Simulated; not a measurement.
## Run report: TiAl, single-point calculation

System: TiAl (P4/mmm, 2 atoms in the cell).
Method: DFT PBEsol, scalar-relativistic, plane waves, PAW, PAW set soft_1, no spin polarisation.

The structure derives from an entry of the Crystallography Open Database.

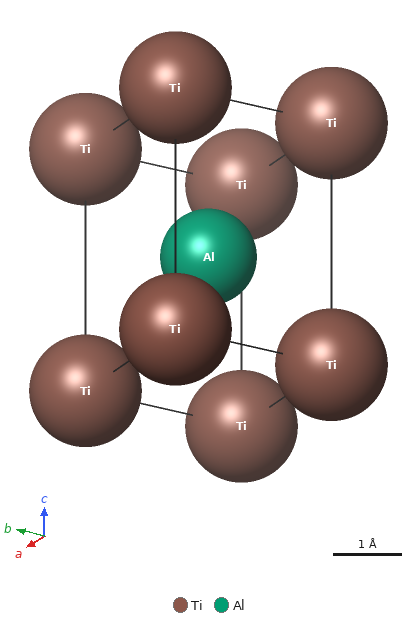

The structure (spheres-only view of the cell of the calculation, seen at an oblique angle).

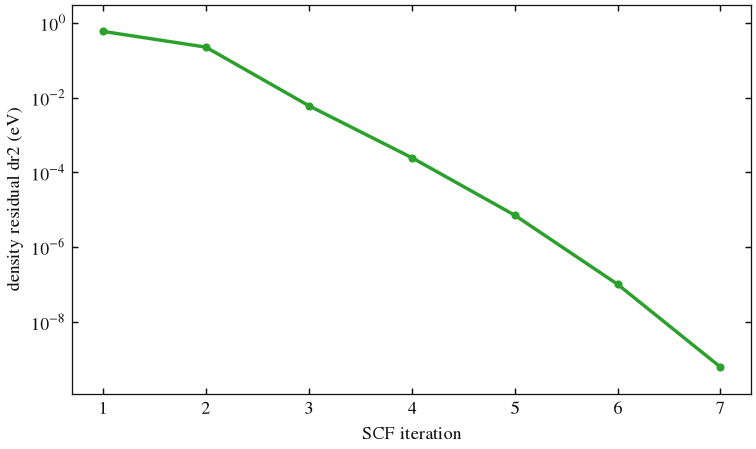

Convergence of the self-consistent field: density residual dr2 against the SCF iteration. The residual falls at every step.

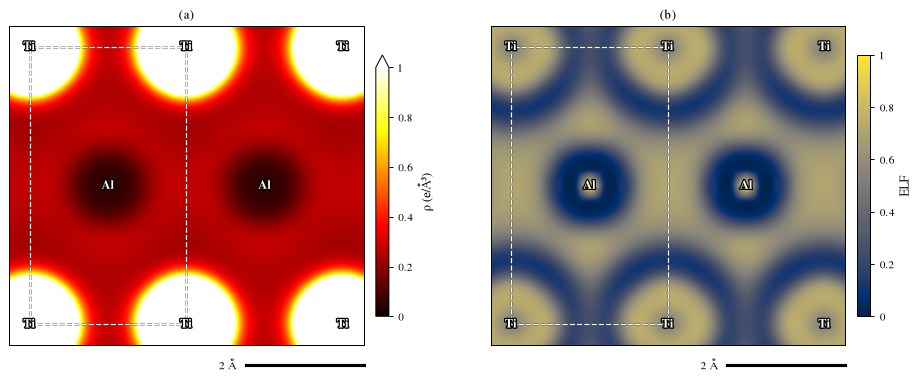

(a) valence electron density; (b) ELF on the (101̄) plane of the conventional cell. The section cuts through Ti and Al sites. Ti–Ti (2.65 Å): the density is about 0.28 e/Å³ at the midpoint; the ELF is about 0.25 at the midpoint; no shared electron pair. Al–Al (2.66 Å): ρ is about 0.27 e/Å³ halfway; the ELF peaks at about 0.70 between the atoms. Ti–Al (2.70 Å): ρ at the midpoint is about 0.25 e/Å³; the ELF is about 0.35 at the midpoint, as expected for nearly free electrons, as in a simple metal. Away from the nuclei the density in this plane falls to 0.23 e/Å³ at its lowest. The strong features right at Ti lie inside the PAW spheres (semicore, d or f shells) and say nothing about bonding. The fields are those of the smooth PAW valence density.

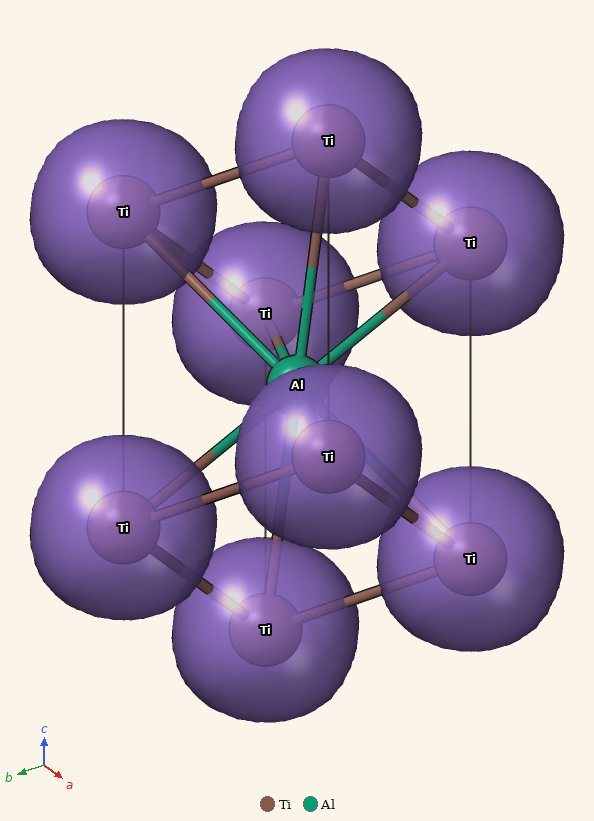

Isosurface of the valence electron density at 0.4 e/Å³ (purple), seen at an oblique angle. Sticks mark near contacts. The outline is the cell set on symmetry axes. At this value the density breaks into separate islands; it holds about 65 % of the electrons treated as valence (semicore included). It is pinched off along the Ti–Ti (2.65 Å), Al–Al (2.65 Å) and Ti–Al (2.70 Å) contacts. On the grid the lowest density along these lines, outside the cores, is 0.28 e/Å³ (Ti–Ti, 2.65 Å), 0.26 e/Å³ (Al–Al, 2.65 Å) and 0.25 e/Å³ (Ti–Al, 2.70 Å).

The input and output of the run follow.

Input
```yaml
crystal:
  lattice:
    - [2.655, 0.0, 0.0]
    - [0.0, 2.655, 0.0]
    - [0.0, 0.0, 3.8768]
  atoms:
    - { symbol: Ti, position: [0.0, 0.0, 0.0] }
    - { symbol: Al, position: [0.5, 0.5, 0.5] }
basis:
  ecutwfc: 520.0
kpoints:
  mp_grid: { grid: [16, 16, 12] }
hamiltonian:
  xc: pbesol
  pseudopotentials: { kind: paw, paw: { folder: soft_1 } }
scf:
  occupations: { method: gaussian, width: 0.15 }
output:
  forces: true
  stress: true
  eigenvalues: true
  write_density: true
  write_potential: true
  elf: true
  volumetric_format: npy
```

Run as:
```bash
dft run input.yaml --threads 1 --pin off --max-ram 2048MiB --backend cpu --events-out ev --progress --plain --runs-dir out
```

Output
```
Warning: [file] the record states the generating functional pbe (its physics header spells it `PBE`), which answers neither for hamiltonian.xc's functional nor for the pbesol family's — results may be inconsistent (PPs are generated against a specific XC)
Warning: [file] the record states the generating functional pbe (its physics header spells it `PBE`), which answers neither for hamiltonian.xc's functional nor for the pbesol family's — results may be inconsistent (PPs are generated against a specific XC)
Engine: dft, aarch64-unknown-linux-gnu
Pseudopotentials: kind: paw
Pseudopotential: Ti, paw, valence charge 12, recommended cutoff 420 eV (normal), [file]
Pseudopotential: Al, paw, valence charge 3, recommended cutoff 420 eV (normal), [file]
Functional definition: PBEsol
  exchange = pbesol_x
  correlation = pbesol_c
Crystal: 2 atoms, lattice volume = 27.328 Å³
Basis set: ecut = 520 eV, 707 PW (Γ), exchange–correlation on 40×40×60 points (8 copies of the dense FFT grid, shifted against one another)
Bands: 12, of which v1, the nominal top of the filled ones, is band 8 counted from 1 (7 counted from 0)
Symmetry: 16 space group operations
Space group: P4/mmm (ITA 123), of the structure as read, at distance tolerance 3.0e-5 Å
k-points: 315 of 3072
Non-local potential: Ti, projectors of the file, l = 0: 3, l = 1: 2, l = 2: 3, l = 3: 1
Non-local potential: Al, projectors of the file, l = 0: 2, l = 1: 2, l = 2: 1
PAW form: soft (Blöchl's): semilocal exchange-correlation on the pseudo side does not see the compensation charge
PAW frozen core: Ti, regenerated for the run's functional, and the local potential with it (the file was generated under x = pbe(κ = 0.804, μ = 0.2195149727645171), c = pbe(β = 0.06672455060314922))
PAW frozen core: Al, regenerated for the run's functional, and the local potential with it (the file was generated under x = pbe(κ = 0.804, μ = 0.2195149727645171), c = pbe(β = 0.06672455060314922))
PAW one-centre angular grid: Ti, 590 points (default); XC on 64 Gauss nodes
PAW one-centre angular grid: Al, 110 points (default); XC on 64 Gauss nodes
Initial density: superposition of atomic densities (chi_scale 0.1, normalization cell, long waves kept (reshape's long-wave potential 0.00 eV rms))
Initial wavefunctions: pseudopotential atomic-orbital guess
Functional: x = pbesol(κ = 0.804, μ = 0.12345679012345678), c = pbesol(β = 0.046)
SCF iter   1: F=—  HF=-2999.305604 eV  |F-HF|=—  |Δ(HF+E_count)|=         —  Δρ=4.70e-2  dr2=5.87e-1  ethr=3.10e-3  ⟨swp⟩=4.9  Hψ=18893  notcnv=0
preconditioner: auto → none  [metal: Δε(μ)=0.004 eV  Ē_g=6.278 eV  σ=0.150 eV  W_gap=0.01  n_scr=6 (ndim 8)  ℏωp=18.8 eV  f_vac=0.000  D(μ)=1.54/eV (n_scr^D=14)  sad-step TF]
SCF iter   2: F=—  HF=-2999.121443 eV  |F-HF|=—  |Δ(HF+E_count)|=   1.84e-1  Δρ=2.54e-2  dr2=2.23e-1  ethr=3.10e-3  ⟨swp⟩=2.0  Hψ=7586  notcnv=0  defer=52
SCF iter   3: F=—  HF=-2999.017117 eV  |F-HF|=—  |Δ(HF+E_count)|=   1.04e-1  Δρ=4.06e-3  dr2=6.06e-3  ethr=1.48e-3  ⟨swp⟩=2.0  Hψ=6185  notcnv=0  defer=52
SCF iter   4: F=—  HF=-2999.015294 eV  |F-HF|=—  |Δ(HF+E_count)|=   1.82e-3  Δρ=9.06e-4  dr2=2.48e-4  ethr=4.04e-5  ⟨swp⟩=2.2  Hψ=7111  notcnv=0  defer=37
SCF iter   5: F=—  HF=-2999.015224 eV  |F-HF|=—  |Δ(HF+E_count)|=   7.06e-5  Δρ=1.73e-4  dr2=7.19e-6  ethr=1.65e-6  ⟨swp⟩=2.4  Hψ=4855  notcnv=0  defer=37
SCF iter   6: F=—  HF=-2999.015194 eV  |F-HF|=—  |Δ(HF+E_count)|=   3.02e-5  Δρ=2.55e-5  dr2=1.02e-7  ethr=6.67e-10  ⟨swp⟩=5.7  Hψ=20416  notcnv=0
SCF iter   7: F=-2999.015194 eV  HF=-2999.015194 eV  |F-HF|=2.36e-11  |Δ(HF+E_count)|=   1.81e-8  Δρ=1.98e-6  dr2=6.23e-10  ethr=6.67e-10  ⟨swp⟩=7.0  Hψ=21002  notcnv=0
SCF 1 converged in 7 iterations: F = -2999.015194 eV  dr2 = 6.23e-10
  greatest PAW one-centre occupation: 0.998 electrons in one spin orbital (limit 2), on the Ti atom at site 0 (counted from 0), in its partial waves of l = 0
SCF converged after 7 iterations
Free energy (F): -2999.015194 eV
Harris-Foulkes:  -2999.015194 eV  (|F-HF|=2.36e-11)
Internal energy: -2998.996698 eV  (E = F + TS)
E sigma→0 (E₀):  -2999.005946 eV
Entropy (-TS):   -0.018495 eV (-9.248 meV/atom)
Fermi energy:    13.212809 eV
--- Per-component energies (eV) ---
  E_band       = -128.538294
  E_kinetic    = 311.949156
  E_local      = -1057.120928  (includes V_loc(G=0)·N_el)
  E_nonlocal   = 74.718711
  E_hartree    = 449.906656
  E_xc         = -155.907545
  E_vxc        = -178.556373  (∫ρ·V_xc dr)
  E_paw        = -1475.777933  (= ΣΔE_a)
  E_vpaw       = -179.342112  (= ΣTr[D̂ρ^β])
  E_aug_tail   = -0.000025  (compensation charges beyond the density's cutoff)
  E_ewald      = -1146.923314
  E_core_change = 0.158524  (= ΣΔE_core)
  E_smearing   = -0.018495  (= −TS)
  E_closure    = 0.000000  (closes the sum)
  Σ components = -2999.015194   (vs F -2999.015194, Δ=0.00e0)
--- Forces (eV/Å), atoms counted from 1 ---
  atom   1  Ti    -0.00000000     0.00000000     0.00000000
  atom   2  Al     0.00000000     0.00000000     0.00000000
  max |Σ_I F_I| component: 7.40e-32 eV/Å
--- Stress (GPa, compression-positive) ---
       23.080500       0.000000       0.000000
        0.000000      23.080500       0.000000
        0.000000       0.000000      22.033395
  P = ⅓ Tr σ = 22.7315 GPa (227.315 kbar)
--- Band table (eV; the first three rows and the last of 315) ---
  k-point 0: bands = ["-42.7636", "-19.3052", "-18.6787", "-18.6787", "3.4034", "10.9420", "12.1005", "12.9849", "15.8869", "15.8869", "17.3230", "20.6228"]
  k-point 1: bands = ["-42.7635", "-19.3078", "-18.6786", "-18.6786", "3.4779", "10.6971", "12.1136", "13.0841", "15.8570", "15.8570", "17.3241", "20.8048"]
  k-point 2: bands = ["-42.7632", "-19.3148", "-18.6785", "-18.6785", "3.6963", "10.0948", "12.1499", "13.2906", "15.7777", "15.7777", "17.3273", "21.2874"]
  k-point 314: bands = ["-42.5253", "-19.3968", "-19.3968", "-19.1109", "10.0777", "10.5743", "10.5743", "15.8388", "15.9600", "16.1040", "18.2241", "18.2241"]
```

Results in brief

- outcome: converged
- space group (tolerance 0.01 Å): P4/mmm (123)
- electrons treated: 15
- free energy: −2999.0152 eV
- Fermi energy: 13.213 eV
- gap on the k-point mesh: none (metallic)
- pressure: 22.73 GPa
- largest force (length of the vector): under 0.001 eV/Å
- hardware: 1 thread of Arm Neoverse N1, 98 GiB of memory available, shared host
- wall time: 19 s
- peak memory: 0.39 GiB

Notes

Warnings of the run: the PAW datasets were made with another functional. The cell is under a pressure of 23 GPa at this level, so it is not at its equilibrium volume.
